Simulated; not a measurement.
# Pa (I4/mmm, 1 atom in the cell): phonons and vibrational spectra, part 2 of 2

Task: relax Pa (I4/mmm, 1 atom in the cell), then find its harmonic phonons.

DFT PBEsol, scalar-relativistic, plane waves, PAW.

So far. Step 3 (Relaxing to small forces for the phonons): The forces vanish by symmetry. The volume is held at 24.94 Å³/atom, so a pressure of -6.10 GPa remains at this level.

## 4. The dispersion

Stability and thermal properties need the whole zone. Linear response on a 4×4×4 q mesh gives force constants as far as a supercell of that size would.

File input.yaml:

```yaml
crystal:
  lattice:
    - [-1.9749709367, 1.9749709367, 1.5986182315]
    - [1.9749709367, -1.9749709367, 1.5986182315]
    - [1.9749709367, 1.9749709367, -1.5986182315]
  atoms:
    - { symbol: Pa, position: [0.0, 0.0, 0.0] }
kpoints:
  mp_grid: { grid: [16, 16, 16] }
hamiltonian:
  xc: pbesol
scf:
  occupations: { method: methfessel_paxton, width: 0.2 }
output:
  eigenvalues: true
phonons:
  method: dfpt
  qmesh: [4, 4, 4]
  temperatures: { t_max: 400, t_step: 50 }
  qpath:
    path:
      - [[0.0, 0.0, 0.0], [0.0, 0.0, 0.5], [-0.5, 0.5, 0.5], [0.0, 0.0, 0.0], [0.41379782, 0.41379782, -0.41379782]]
      - [[-0.41379782, 0.58620218, 0.41379782], [-0.5, 0.5, 0.5]]
      - [[0.0, 0.0, 0.5], [0.25, 0.25, 0.25], [0.0, 0.5, 0.0], [0.0, 0.0, 0.0]]
    npoints: 10
```

Run with:

```sh
$ dft run input.yaml --threads 8 --pin off --max-ram 14336MiB --backend cpu --events-out ev --progress --plain --runs-dir out
```

Numbers of over 12 decimals in the logs are rounded to 6 here.

The log of the run:

```text
[...]
Crystal: 1 atoms, lattice volume = 24.942 Å³
Basis set: ecut = 420 eV, 513 PW (Γ), exchange–correlation on 48×48×48 points (8 copies of the dense FFT grid, shifted against one another)
Bands: 16, of which v1, the nominal top of the filled ones, is band 7 counted from 1 (6 counted from 0)
Symmetry: 16 space group operations
k-points: 349 of 4096
[...]
SCF iter   1: F=—  HF=-13466.855722 eV  |F-HF|=—  |Δ(HF+E_count)|=         —  Δρ=1.13e-2  dr2=1.21e-2  ethr=1.77e-3  ⟨swp⟩=5.3  Hψ=29694  notcnv=0
[...]
SCF iter   8: F=-13466.857382 eV  HF=-13466.857382 eV  |F-HF|=9.09e-12  |Δ(HF+E_count)|=  7.28e-12  S|Δr|=    0.00e0  Δρ=1.43e-7  dr2=1.78e-12  ethr=1.00e-12  ⟨swp⟩=7.3  Hψ=25882  notcnv=0
SCF 1 converged in 8 iterations: F = -13466.857382 eV  dr2 = 1.78e-12
[...]
NSCF: frozen V_eff on 349 k-points
[...]
DFPT response loops at q = (0, 0, 0) (fractional): preconditioner auto → Kerker (q_TF=auto, 2.448 Å⁻¹) (partly filled bands, converged f_vac=0.000); β = 1.00, the filter's whole step (`scf.mixing.beta` (0.50) is not read by the response loops under this deck's `scf.mixing.preconditioner`; to damp them name `kerker` or `kerker_dos`, under which they read `scf.mixing.beta`, and type it under 1.00, their step now; both keys bind the ground state too); Broyden in place of MSR1
[...]
SCF converged after 8 iterations
[...]
Free energy (F): -13466.857382 eV
[...]
Internal energy: -13466.857013 eV  (E = F + TS)
E sigma→0 (E₀):  -13466.857290 eV
Entropy (-TS):   -0.000368 eV (-0.368 meV/atom)
Fermi energy:    19.924579 eV
[...]
--- Band table (eV; the first three rows and the last of 349) ---
  k-point 0: bands = [... 3 lower, 3.8972, 15.2879, 19.5690, 19.5690, 19.6474, 20.5848, 21.7434, 21.7434, ... 5 higher]
  k-point 1: bands = [... 3 lower, 3.8649, 15.5148, 19.3727, 19.5625, 19.9033, 20.5999, 21.7335, 21.7397, ... 5 higher]
  k-point 2: bands = [... 3 lower, 3.7738, 16.0739, 19.2575, 19.5445, 20.2220, 20.6451, 21.7356, 21.7649, ... 5 higher]
  k-point 348: bands = [... 3 lower, 2.2703, 15.9067, 16.6576, 20.4627, 21.0357, 21.0357, 21.3562, 22.1469, ... 5 higher]
--- Phonons (Γ-DFPT): 2 representative perturbations + reference (Σ response iterations 4) ---
  ASR residual: 5.588e-5 → 0.000e0 eV/Å²; symmetrization residual: 2.693e-13 eV/Å²
  ASR residual per site (eV/Å²): 5.59e-5
  Γ frequencies (cm⁻¹): 0.00 0.00 0.00
--- Phonons (arbitrary-q DFPT): 13 irreducible q on the 4×4×4 mesh ---
  q = [0.0000, 0.0000, 0.0000] (star 1, of the zone-centre solve; hermiticity 2.73e-9, symmetrization 3.69e-9): -0.00 -0.00 0.00
  q = [0.0000, 0.0000, 0.2500] (star 4, 2 solved perturbations in 3336 linear systems a pass and spin channel, the states on 2176 of 4096 k-point pairs; hermiticity 5.75e-14, symmetrization 3.42e-13): 15.87 51.54 74.99
[...]
q = [0.0000, 0.2500, 0.0000] (star 8, 3 solved perturbations on 2176 of 4096 k-point pairs; hermiticity 7.76e-7, symmetrization 1.49e-13): 52.36 59.02 90.68
[...]
sum rule: each row above includes the acoustic sum rule's correction from the zone centre's row sums; it moved no ω² by more than (0.26 cm⁻¹)²
  mesh force constants: q→R imaginary residual 0.00e0; ASR residual 5.588e-5 → 0.000e0 eV/Å²; symmetrization residual 2.665e-15 eV/Å²
  interpolated dispersion: 83 rows × 3 modes
  density of states and harmonic sums: on the 28×28×24 q-mesh, interpolated from the force constants of a 4×4×4 supercell (no non-analytic term)
  largest difference from the sums on the solved wave vectors: F 1.49e-3 eV, S 7.75e-6 and C_V 4.03e-6 eV/K
  zero-point energy: 0.014622 eV/cell   skipped modes (ω ≤ 0): 3   left out of the sums: 5.31e-5 of the cell's modes: C_V's classical limit lies that fraction below 3 k_B per atom; for a crystal, a wire or a layer, F and S can be off by more, and a phonons.interpolated_qmesh denser along its periods is the remedy for the sampling
```

Elapsed: 2.5 min, on 8 threads of AMD EPYC 7B13 (Zen 3), shared host; peak memory 4.1 GiB; 18 min of CPU time.

This step gave:

| Item | Value |
| --- | --- |
| sum-rule residual before enforcement | 5.59e-5 eV/Å² |
| lowest frequency on the path | 0 cm⁻¹ |
| highest frequency on the path or at a solved wavevector | 119.2 cm⁻¹ |
| mean frequency | 78.6 cm⁻¹ |
| Debye temperature (second moment) | 151 K |
| logarithmic mean frequency | 74.9 cm⁻¹ |
| lowest mode on the q mesh (acoustic modes at Γ apart) | 5.66 cm⁻¹ |
| zero-point energy per atom | 14.62 meV |
| heat capacity at 300 K | 24.63 J/(mol atoms K) |
| vibrational entropy at 300 K | 50.62 J/(mol atoms K) |

Frequencies (cm⁻¹) solved at each irreducible wavevector; negative means imaginary. Frequencies by wavevector, by row:

| q in reciprocal lattice units | star | mode 1 | mode 2 | mode 3 |
| --- | --- | --- | --- | --- |
| 0 0 0 | 1 | 0 | 0 | 0 |
| 0 0 0.25 | 4 | 15.9 | 51.5 | 75 |
| 0 0 -0.5 | 2 | 5.7 | 67.6 | 92.9 |
| 0 0.25 0 | 8 | 52.4 | 59 | 90.7 |
| 0 0.25 0.25 | 16 | 57.4 | 86 | 100 |
| 0 -0.5 0 | 4 | 60.1 | 66.5 | 119.2 |
| 0 -0.5 0.25 | 8 | 67.9 | 87.9 | 113.7 |
| 0.25 0.25 0.25 | 2 | 83.4 | 83.4 | 117.4 |
| 0.25 0.25 -0.25 | 2 | 87.2 | 87.2 | 109 |
| 0.25 -0.5 -0.5 | 8 | 82.8 | 88.7 | 108.2 |
| 0.25 -0.25 0.25 | 4 | 58.5 | 72.4 | 85.1 |
| 0.25 -0.25 -0.5 | 4 | 71.6 | 80 | 80.6 |
| -0.5 -0.5 -0.5 | 1 | 81.9 | 85.1 | 85.1 |

Interpolated from a 4×4×4 q mesh. Phonon branches along the path, in cm⁻¹:

| point | branch 1 | branch 2 | branch 3 |
| --- | --- | --- | --- |
| Γ | 0 | 0 | 0 |
| X | 6 | 68 | 93 |
| M | 82 | 85 | 85 |
| Γ | 0 | 0 | 0 |
| Z | 90 | 90 | 100 |
| jump to Z0 | 90 | 90 | 100 |
| M | 82 | 85 | 85 |
| jump to X | 6 | 68 | 93 |
| P | 83 | 83 | 117 |
| N | 60 | 66 | 119 |
| Γ | 0 | 0 | 0 |

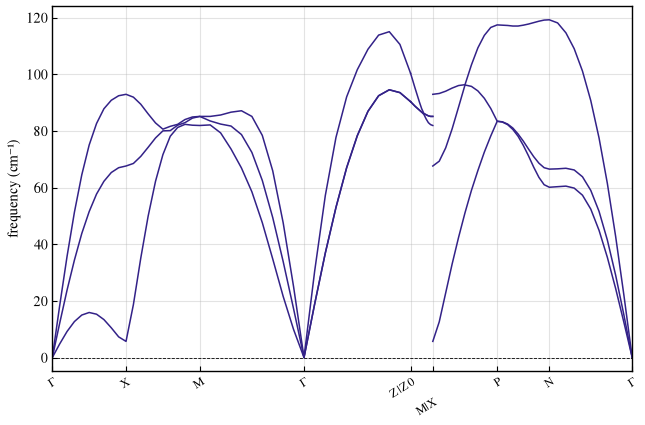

Phonon branches along the path.

The phonon density of states has structure finer than the step of the table below, so its rows give means over 10 cm⁻¹, whole bins alone (the curve runs from 0.5 to 120 cm⁻¹). Peaks (cm⁻¹: height): 67.5: 0.0680, 85.5: 0.0813, 114.5: 0.0552.

Tetrahedra on a 28×28×24 mesh, mean over bins of 1 cm-1. Interpolated from a 4×4×4 q mesh. Phonon density of states against wavenumber; means over each step:

| wavenumber (cm⁻¹) | phonon density of states (1/cm⁻¹/cell) |
| --- | --- |
| 10 | 8.1e-4 |
| 20 | 0.00379 |
| 30 | 0.00641 |
| 40 | 0.0100 |
| 50 | 0.0162 |
| 60 | 0.0335 |
| 70 | 0.0553 |
| 80 | 0.0556 |
| 90 | 0.0599 |
| 100 | 0.0174 |
| 110 | 0.0282 |

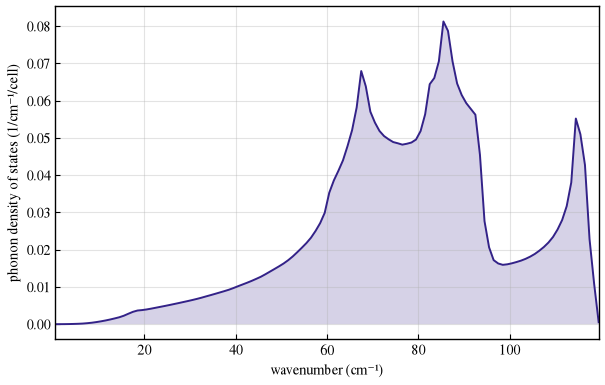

Phonon density of states, plotted against wavenumber.

Second derivatives of the energy by pair, one row for each kind of neighbour of each atom listed. Each entry sums the pair over the periodic images of the supercell that the q mesh stands for, and in a polar crystal it holds the long-range dipole part too. Force constants by pair, by row:

| atom | neighbour | distance (Å) | third of the trace (eV/Å²) | along the pair's line (eV/Å²) |
| --- | --- | --- | --- | --- |
| Pa1 | itself | 0 | 5.648 | – |
| Pa1 | Pa | 3.197 | -0.8112 | -1.628 |
| Pa1 | Pa | 3.218 | -0.39 | -1.163 |
| Pa1 | Pa | 3.95 | -0.0372 | -0.3551 |
| Pa1 | Pa | 5.082 | -0.018 | -0.0648 |
| Pa1 | Pa | 5.55 | 0.0345 | 0.0982 |
| Pa1 | Pa | 5.586 | 0.0205 | 0.0549 |
| Pa1 | Pa | 6.394 | -0.1758 | -0.3305 |
| Pa1 | Pa | 6.436 | -0.1622 | -0.4251 |

Harmonic thermodynamic functions per atom, from the density of states. Interpolated from a 4×4×4 q mesh. Thermodynamic functions, by row:

| T (K) | F_vib (meV/atom) | S (J/mol-atom/K) | C_V (J/mol-atom/K) |
| --- | --- | --- | --- |
| 0 | 14.62 | 0 | 0 |
| 50 | 12.75 | 10.68 | 16.48 |
| 100 | 3.41 | 24.44 | 22.31 |
| 200 | -31.21 | 40.71 | 24.24 |
| 300 | -78.87 | 50.62 | 24.63 |
| 400 | -135.2 | 57.73 | 24.76 |

Harmonic mean-square displacement, third of the trace. Interpolated from a 4×4×4 q mesh. Mean square displacements, by row:

| T (K) | Pa1 U_eq (Å²) |
| --- | --- |
| 0 | 0.00105 |
| 100 | 0.00287 |
| 300 | 0.00816 |
| 600 | 0.01624 |

Symmetry leaves 13 wavevectors to solve. The lowest mode among them, the acoustic zeros apart, lies at q = (0, 0, -0.5) and is real, 5.7 cm⁻¹.

## 5. What came out

| Item | Value |
| --- | --- |
| space group after relaxation (within 0.01 Å) | I4/mmm |
| volume per atom | 24.9 Å³ |
| electronic character | no gap on this mesh |
| lowest mode on the q mesh (acoustic modes at Γ apart) | 5.7 cm⁻¹ |
| highest frequency on the path or at a solved wavevector | 119 cm⁻¹ |
| zero-point energy per atom | 14.6 meV |
| heat capacity at 300 K | 24.6 J/(mol atoms K) |
| vibrational entropy at 300 K | 50.6 J/(mol atoms K) |
| Debye temperature (second moment) | 151 K |
| imaginary modes on the 4×4×4 q mesh | none |

**Reading.** The structure is a minimum as far as tested: no mode is imaginary at the 13 irreducible wavevectors of the 4×4×4 mesh, and the softest away from the acoustic zeros lies at 6 cm⁻¹. The volume was held at that of the database entry and not relaxed, so the modes belong to a cell under -6.10 GPa at this level. With no gap, or one that is small against the smearing, the frequencies hang on the k mesh and the smearing, most of all near Kohn anomalies. Spin-orbit coupling is left out, which can matter for the heavy elements here. These are harmonic frequencies at zero temperature: anharmonic shifts, linewidths and thermal expansion are left out.

[Logs are printed without paths, hosts, clocks, repeated set-up lines and the standing remarks that a program may print on its own settings, such as how far it seeks lower states.]

[Hosts, paths, dates, database ids (printed as entryN), source tags and the programs' standing remarks are cut or masked in the printed files.]
